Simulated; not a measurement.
# Mg$_{4}$O: single-point calculation

- system: Mg$_{4}$O (slab, 15 atoms in the cell)
- method: DFT PBE+D3(BJ), scalar-relativistic, plane waves, PAW, no spin polarisation

The structure derives from an entry of the Crystallography Open Database. It belongs to a series of runs on one base structure; here: the whole at its places in the relaxed adsorbed structure. Figures and captions count atoms from 1; the log counts them from 0 in places.

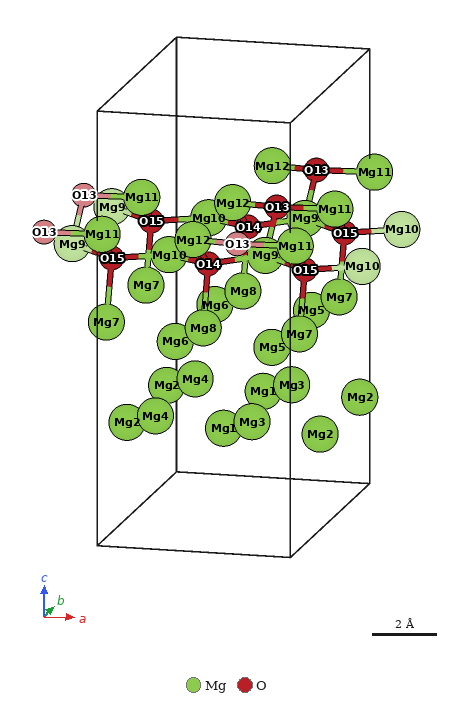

The structure (ball-and-stick view of the 1 × 2 repeat of the cell, with the vacuum cut short, seen slightly off an axis; neighbours outside the cell are drawn fainter; atoms are numbered from 1 in the order of the input).

**Results in brief**

| quantity | value |
| --- | --- |
| outcome | converged |
| electrons treated | 138 |
| free energy | −24794.2508 eV |
| work function, top face | 3.13 eV |
| work function, bottom face | 3.82 eV |
| Fermi energy | −0.190 eV |
| gap on the k-point mesh | none (metallic) |
| work function (upper face) | 3.13 eV |
| largest force (length of the vector) | 0.190 eV/Å |
| hardware | 4 threads of Arm Neoverse V1, 24 GiB of memory available, shared host |
| wall time | 12 s (CPU time 47 s) |
| peak memory | 1.6 GiB |

**Input**
```yaml
crystal:
  lattice:
    - [6.2975027379, 0.0, 0.0]
    - [0.0, 5.0545862331, 0.0]
    - [0.0, 0.0, 26.6102635767]
  atoms:
    - { symbol: Mg, position: [0.5, 0.75, 0.3006358797] }
    - { symbol: Mg, position: [0.0, 0.75, 0.3006358797] }
    - { symbol: Mg, position: [0.75, 0.25, 0.3347943623] }
    - { symbol: Mg, position: [0.25, 0.25, 0.3347943623] }
    - { symbol: Mg, position: [0.75, 0.75, 0.4031113275] }
    - { symbol: Mg, position: [0.25, 0.75, 0.4031113275] }
    - { symbol: Mg, position: [-0.001221306, 0.2351626659, 0.4464673979] }
    - { symbol: Mg, position: [0.500434576, 0.2350459725, 0.4466168185] }
    - { symbol: Mg, position: [-0.2507054653, 0.5899478804, 0.5227278624] }
    - { symbol: Mg, position: [0.2492029084, 0.5963362188, 0.5161432213] }
    - { symbol: Mg, position: [0.0138176762, 0.0554486817, 0.5621085884] }
    - { symbol: Mg, position: [0.484284185, 0.0565100656, 0.5623759534] }
    - { symbol: O, position: [-0.2510018973, -0.1198002902, 0.5688600827] }
    - { symbol: O, position: [-0.5012554013, -0.6332022848, 0.5189644726] }
    - { symbol: O, position: [-0.0002485461, 0.3663944241, 0.5188610497] }
basis:
  ecutwfc: 420
kpoints:
  mp_grid: { grid: [3, 4, 1] }
hamiltonian:
  xc: pbe
  dispersion: d3bj
scf:
  occupations: { method: gaussian, width: 0.1 }
output:
  forces: true
  eigenvalues: true
  write_density: true
  volumetric_format: npy
efield:
  axis: 3
  dipole_correction: true
  ramp_width: 0.04
```

Launch command:
```bash
dft run input.yaml --threads 4 --pin off --max-ram 10240MiB --backend cpu --events-out ev --progress --plain --runs-dir out
```

**Output**
```
Engine: dft, aarch64-unknown-linux-gnu
Pseudopotentials: kind: paw
Pseudopotential: Mg, paw, valence charge 10, recommended cutoff 420 eV (normal), Mg.paw
Pseudopotential: O, paw, valence charge 6, recommended cutoff 420 eV (normal), O.paw
Functional definition: PBE
  parameter kappa = 0.804
  parameter beta = 0.06672455060314922
  exchange = pbe_x(kappa = kappa, mu = beta*pi^2/3)
  correlation = pbe_c(beta = beta)
Crystal: 15 atoms, lattice volume = 847.039 Å³
Basis set: ecut = 420 eV, 16605 PW (Γ), exchange–correlation on 90×72×360 points (8 copies of the dense FFT grid, shifted against one another)
Bands: 84, of which v1, the nominal top of the filled ones, is band 69 counted from 1 (68 counted from 0)
Symmetry: 1 space group operations
Space group: P1 (ITA 1), of the structure as read, at distance tolerance 9.5e-5 Å
k-points: 7 of 12 (time reversal used)
Non-local potential: Mg, projectors of the file, l = 0: 3, l = 1: 2, l = 2: 1
Non-local potential: O, projectors of the file, l = 0: 2, l = 1: 2, l = 2: 1
PAW form: soft (Blöchl's): semilocal exchange-correlation on the pseudo side does not see the compensation charge
PAW one-centre angular grid: Mg, 110 points (default); XC on 64 Gauss nodes
PAW one-centre angular grid: O, 110 points (default); XC on 64 Gauss nodes
Initial density: superposition of atomic densities (neutral atoms: chi_scale 0, normalization atom), corrected by the library's trained network
Initial wavefunctions: pseudopotential atomic-orbital guess
Functional: x = pbe(κ = 0.804, μ = 0.2195149727645171), c = pbe(β = 0.06672455060314922)
SCF iter   1: F=—  HF=-24794.272559 eV  |F-HF|=—  |Δ(HF+E_count)|=         —  Δρ=1.88e-3  dr2=2.01e-1  ethr=1.77e-3  p=0.077 e·Å  D=1.64e-2 V/Å  ΔV_dip=-0.44 eV  dr2_dipole=4.12e-2  V_vac-E_F(+/−)=3.08/3.51 eV  ⟨swp⟩=14.3  Hψ=3235  notcnv=0  defer=5
efield: sawtooth ramp at fractional position 0.9147 (placed from the atoms, in the widest stretch of the axis that holds none; the zero of the levels goes with the place), width 0.0400; the density the first Hamiltonian is built on has a dipole p = 0.077 e·Å; the dipole correction subtracts the counter field D = 1.64e-2 V/Å, which shifts the + side's vacuum level by -0.44 eV against the − side's; the planar-averaged density in the ramp window peaks in size at 2.8e-6 e/Å³
preconditioner: auto → LDOS  [insulator: Δε(μ)=0.160 eV  Ē_g=5.811 eV  σ=0.100 eV  W_gap=0.54  n_scr=122 (ndim 8)  ℏωp=7.7 eV  f_vac=0.605  D(μ)=4.84/eV (n_scr^D=10)  ε∞_Penn≈2.7  β→1.0]
SCF iter   2: F=—  HF=-24794.251477 eV  |F-HF|=—  |Δ(HF+E_count)|=   2.11e-2  Δρ=8.01e-4  dr2=1.38e-2  ethr=1.46e-4  p=0.105 e·Å  D=2.25e-2 V/Å  ΔV_dip=-0.60 eV  dr2_dipole=2.51e-3  V_vac-E_F(+/−)=3.18/3.78 eV  ⟨swp⟩=2.0  Hψ=847  notcnv=0  defer=56
SCF iter   3: F=—  HF=-24794.251733 eV  |F-HF|=—  |Δ(HF+E_count)|=   2.56e-4  Δρ=5.10e-4  dr2=4.32e-3  ethr=1.00e-5  p=0.120 e·Å  D=2.55e-2 V/Å  ΔV_dip=-0.68 eV  dr2_dipole=6.04e-5  V_vac-E_F(+/−)=3.11/3.79 eV  ⟨swp⟩=2.0  Hψ=756  notcnv=0  defer=56
SCF iter   4: F=—  HF=-24794.250913 eV  |F-HF|=—  |Δ(HF+E_count)|=   8.20e-4  Δρ=2.93e-4  dr2=7.88e-4  ethr=3.13e-6  p=0.120 e·Å  D=2.56e-2 V/Å  ΔV_dip=-0.68 eV  dr2_dipole=4.11e-5  V_vac-E_F(+/−)=3.13/3.81 eV  ⟨swp⟩=2.0  Hψ=681  notcnv=0  defer=56
SCF iter   5: F=—  HF=-24794.250789 eV  |F-HF|=—  |Δ(HF+E_count)|=   1.25e-4  Δρ=7.68e-5  dr2=6.45e-5  ethr=5.71e-7  p=0.121 e·Å  D=2.58e-2 V/Å  ΔV_dip=-0.69 eV  dr2_dipole=1.81e-6  V_vac-E_F(+/−)=3.13/3.81 eV  ⟨swp⟩=2.1  Hψ=665  notcnv=0  defer=56
SCF iter   6: F=—  HF=-24794.250749 eV  |F-HF|=—  |Δ(HF+E_count)|=   3.96e-5  Δρ=1.92e-5  dr2=4.62e-6  ethr=4.67e-8  p=0.122 e·Å  D=2.60e-2 V/Å  ΔV_dip=-0.69 eV  dr2_dipole=6.56e-9  V_vac-E_F(+/−)=3.13/3.82 eV  ⟨swp⟩=2.7  Hψ=734  notcnv=0  defer=56
SCF iter   7: F=—  HF=-24794.250751 eV  |F-HF|=—  |Δ(HF+E_count)|=   2.33e-6  Δρ=8.51e-6  dr2=6.81e-7  ethr=3.35e-9  p=0.122 e·Å  D=2.60e-2 V/Å  ΔV_dip=-0.69 eV  dr2_dipole=9.91e-10  V_vac-E_F(+/−)=3.13/3.82 eV  ⟨swp⟩=2.0  Hψ=686  notcnv=0  defer=56
SCF iter   8: F=-24794.250752 eV  HF=-24794.250752 eV  |F-HF|=7.28e-8  |Δ(HF+E_count)|=   2.67e-7  Δρ=2.83e-6  dr2=9.62e-8  ethr=7.25e-11  p=0.122 e·Å  D=2.60e-2 V/Å  ΔV_dip=-0.69 eV  dr2_dipole=1.09e-10  V_vac-E_F(+/−)=3.13/3.82 eV  ⟨swp⟩=17.6  Hψ=2793  notcnv=0
SCF 1 converged in 8 iterations: F = -24794.250752 eV  dr2 = 9.62e-8
  greatest PAW one-centre occupation: 1.000 electrons in one spin orbital (limit 2), on the Mg atom at site 10 (counted from 0), in its partial waves of l = 1
SCF converged after 8 iterations
Free energy (F): -24794.250752 eV
Harris-Foulkes:  -24794.250752 eV  (|F-HF|=7.28e-8)
Internal energy: -24794.228269 eV  (E = F + TS)
E sigma→0 (E₀):  -24794.239511 eV
Entropy (-TS):   -0.022482 eV (-1.499 meV/atom)
Fermi energy:    -0.190178 eV
Dipole field:    D = 0.025970 V/Å  (p = 0.121568 e·Å, saw-weighted, corrected)
Work function:   Φ+ = 3.1256 eV   Φ− = 3.8167 eV
Levels:          The Fermi level and band energies are counted from a zero that moves with the ramp; work functions are not
--- Per-component energies (eV) ---
  E_band       = -5159.552769
  E_kinetic    = 1432.142717
  E_local      = -128881.840754  (includes V_loc(G=0)·N_el)
  E_nonlocal   = 1291.730389
  E_hartree    = 61083.466770
  E_xc         = -565.047321
  E_vxc        = -725.686596  (∫ρ·V_xc dr)
  E_paw        = -3982.807753  (= ΣΔE_a)
  E_vpaw       = -442.188774  (= ΣTr[D̂ρ^β])
  E_aug_tail   = 0.007325  (compensation charges beyond the density's cutoff)
  E_efield     = 0.001579  (sawtooth field / dipole correction)
  E_vefield    = -0.674184  (∫n·V_field dr)
  E_ewald      = 44830.940800
  E_disp       = -2.822021  (pairwise vdW)
  E_smearing   = -0.022482  (= −TS)
  E_closure    = 0.000000  (closes the sum)
  Σ components = -24794.250752   (vs F -24794.250752, Δ=0.00e0)
--- Forces (eV/Å), atoms counted from 1 ---
  atom   1  Mg     0.01800511     0.00007323    -0.17290270
  atom   2  Mg    -0.01831758     0.00027942    -0.17325315
  atom   3  Mg    -0.00083046     0.01894319    -0.00451492
  atom   4  Mg    -0.00029222     0.01132930     0.02861642
  atom   5  Mg    -0.00308882    -0.02265805     0.18815436
  atom   6  Mg    -0.00041503    -0.01606726     0.13224836
  atom   7  Mg     0.00741608     0.00287802     0.00156620
  atom   8  Mg    -0.00582090     0.00093620    -0.00425299
  atom   9  Mg    -0.00128193    -0.00615653    -0.00184308
  atom  10  Mg     0.00150394     0.00430583     0.00404946
  atom  11  Mg     0.01151612     0.01887864     0.01391708
  atom  12  Mg     0.00152042    -0.00774085     0.00309659
  atom  13  O     -0.00859918    -0.00004001    -0.00659314
  atom  14  O      0.00001292    -0.00793380    -0.00405535
  atom  15  O     -0.00132926     0.00300262    -0.00426692
  max |Σ_I F_I| component: 3.38e-5 eV/Å
--- Band table (eV; the first three rows and the last of 7) ---
  k-point 0: bands = ["-76.3979", "-76.3967", "-76.3334", "-76.3253", "-76.2322", "-76.2135", "-76.1946", "-76.1919", "-75.9629", "-75.8241", "-75.8154", "-75.4745", "-43.1800", "-43.1783", "-43.1493", "-43.1450", "-43.1414", "-43.1222", "-43.1009", "-43.0927", "-43.0906", "-43.0769", "-43.0696", "-43.0694", "-42.9971", "-42.9868", "-42.9827", "-42.9754", "-42.9709", "-42.9706", "-42.9687", "-42.9668", "-42.9565", "-42.9540", "-42.9135", "-42.9106", "-42.7763", "-42.7003", "-42.6937", "-42.6820", "-42.6745", "-42.5554", "-42.5434", "-42.5218", "-42.4974", "-42.3092", "-42.2219", "-42.1796", "-19.2615", "-18.9645", "-18.2005", "-6.6476", "-6.0933", "-5.7108", "-5.4829", "-5.1184", "-4.8912", "-4.4829", "-4.3365", "-4.0362", "-4.0170", "-3.4263", "-2.8352", "-2.6383", "-2.5283", "-1.0982", "-1.0176", "-0.8862", "-0.4248", "-0.3787", "0.5200", "1.0069", "1.5206", "1.6383", "1.9194", "2.1301", "2.1965", "2.5878", "2.7607", "3.0549", "3.0917", "3.2722", "3.3490", "3.4408"]
  k-point 1: bands = ["-76.3979", "-76.3967", "-76.3334", "-76.3253", "-76.2322", "-76.2134", "-76.1946", "-76.1919", "-75.9629", "-75.8241", "-75.8154", "-75.4745", "-43.1802", "-43.1782", "-43.1483", "-43.1458", "-43.1420", "-43.1221", "-43.1008", "-43.0928", "-43.0898", "-43.0771", "-43.0697", "-43.0695", "-42.9977", "-42.9869", "-42.9821", "-42.9753", "-42.9719", "-42.9704", "-42.9683", "-42.9657", "-42.9571", "-42.9542", "-42.9135", "-42.9106", "-42.7763", "-42.7001", "-42.6940", "-42.6820", "-42.6744", "-42.5556", "-42.5433", "-42.5217", "-42.4974", "-42.3092", "-42.2218", "-42.1797", "-19.2466", "-18.9626", "-18.2133", "-6.3899", "-6.0874", "-5.7839", "-5.4759", "-5.3155", "-4.9167", "-4.3416", "-4.2789", "-4.0153", "-3.7269", "-3.3545", "-3.1502", "-2.4987", "-2.3053", "-2.1310", "-1.1109", "-0.7964", "-0.6905", "-0.1811", "0.3434", "0.5951", "0.9428", "1.5658", "1.9643", "1.9734", "2.1622", "2.2822", "2.4354", "2.8311", "2.8483", "3.3982", "3.4750", "3.6203"]
  k-point 2: bands = ["-76.3979", "-76.3967", "-76.3334", "-76.3253", "-76.2322", "-76.2134", "-76.1946", "-76.1919", "-75.9629", "-75.8241", "-75.8154", "-75.4745", "-43.1803", "-43.1781", "-43.1474", "-43.1467", "-43.1426", "-43.1219", "-43.1008", "-43.0929", "-43.0891", "-43.0775", "-43.0698", "-43.0694", "-42.9983", "-42.9870", "-42.9820", "-42.9741", "-42.9722", "-42.9714", "-42.9673", "-42.9656", "-42.9575", "-42.9544", "-42.9134", "-42.9106", "-42.7764", "-42.7000", "-42.6942", "-42.6819", "-42.6744", "-42.5557", "-42.5433", "-42.5216", "-42.4975", "-42.3092", "-42.2218", "-42.1797", "-19.2312", "-18.9607", "-18.2266", "-6.1647", "-6.0695", "-5.7835", "-5.4847", "-5.0516", "-4.8705", "-4.7135", "-4.1783", "-4.1663", "-4.0165", "-3.4527", "-2.9586", "-2.4015", "-1.7744", "-1.5527", "-1.4117", "-1.3611", "-1.1721", "-0.4276", "0.1187", "0.4341", "0.7488", "0.7822", "1.1445", "1.3771", "2.2624", "2.5553", "2.7390", "3.1487", "3.4158", "3.6509", "3.7213", "3.8509"]
  k-point 6: bands = ["-76.3976", "-76.3970", "-76.3334", "-76.3253", "-76.2322", "-76.2135", "-76.1945", "-76.1920", "-75.9629", "-75.8241", "-75.8155", "-75.4745", "-43.1797", "-43.1787", "-43.1477", "-43.1464", "-43.1370", "-43.1271", "-43.1008", "-43.0929", "-43.0860", "-43.0771", "-43.0736", "-43.0694", "-42.9947", "-42.9868", "-42.9814", "-42.9747", "-42.9732", "-42.9699", "-42.9680", "-42.9652", "-42.9597", "-42.9560", "-42.9133", "-42.9108", "-42.7763", "-42.7000", "-42.6937", "-42.6819", "-42.6745", "-42.5540", "-42.5438", "-42.5176", "-42.5027", "-42.3092", "-42.2222", "-42.1796", "-19.1785", "-19.0366", "-18.2113", "-6.0769", "-5.7974", "-5.6487", "-5.4589", "-5.2189", "-5.1760", "-4.7583", "-4.3829", "-4.2774", "-4.0706", "-3.4741", "-3.2243", "-2.7578", "-2.2684", "-1.7268", "-1.5498", "-0.7356", "-0.4001", "0.0146", "0.1981", "0.9209", "1.1495", "1.5777", "2.0062", "2.3142", "2.5551", "2.7252", "2.8015", "2.9589", "3.2064", "3.4650", "3.6694", "3.8328"]
```

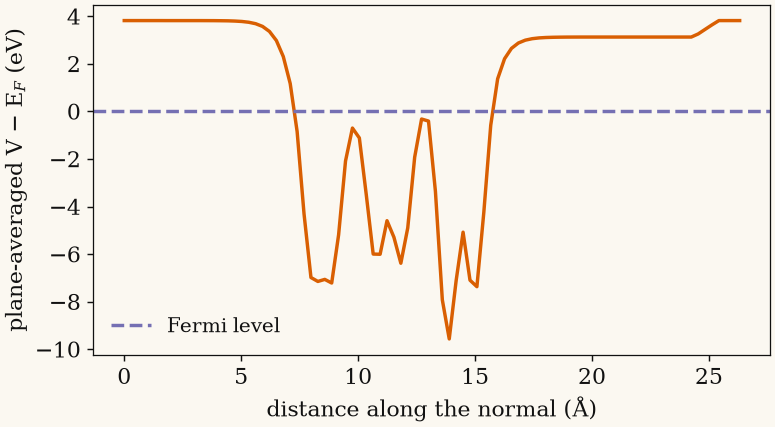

Plane average of the electrostatic potential energy of an electron across the cell, from the Fermi level. The vacuum level lies 3.13 eV above the Fermi level on the upper side and 3.82 eV on the lower.

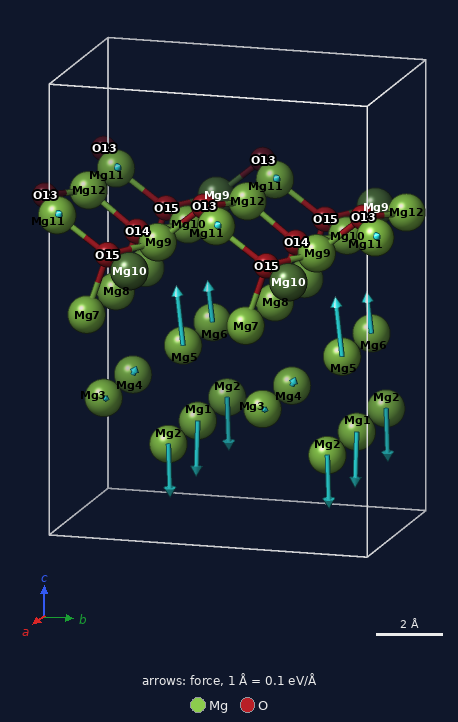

Forces on the atoms as teal arrows (ball-and-stick view of the 1 × 2 repeat of the cell, with the vacuum cut short, seen slightly off an axis; neighbours outside the cell are drawn fainter; atoms are numbered from 1 in the order of the input); the smallest are left out. The largest act on Mg5 (0.19 eV/Å); Mg1, Mg2 (0.17 eV/Å); Mg6 (0.13 eV/Å). The geometry is not a stationary point of this energy.

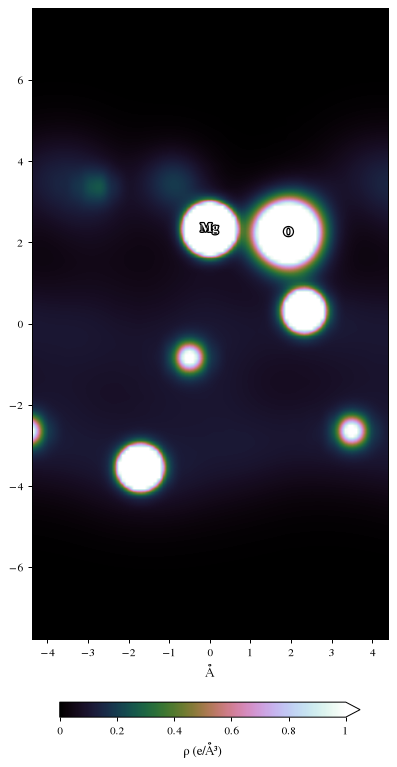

Valence electron density on the (110) plane of the calculation cell, a cut from vacuum to vacuum. Mg–O (1.94 Å): the density is about 0.48 e/Å³ at the midpoint. The density dies away to nearly zero in the vacuum. The fields are those of the smooth PAW valence density.
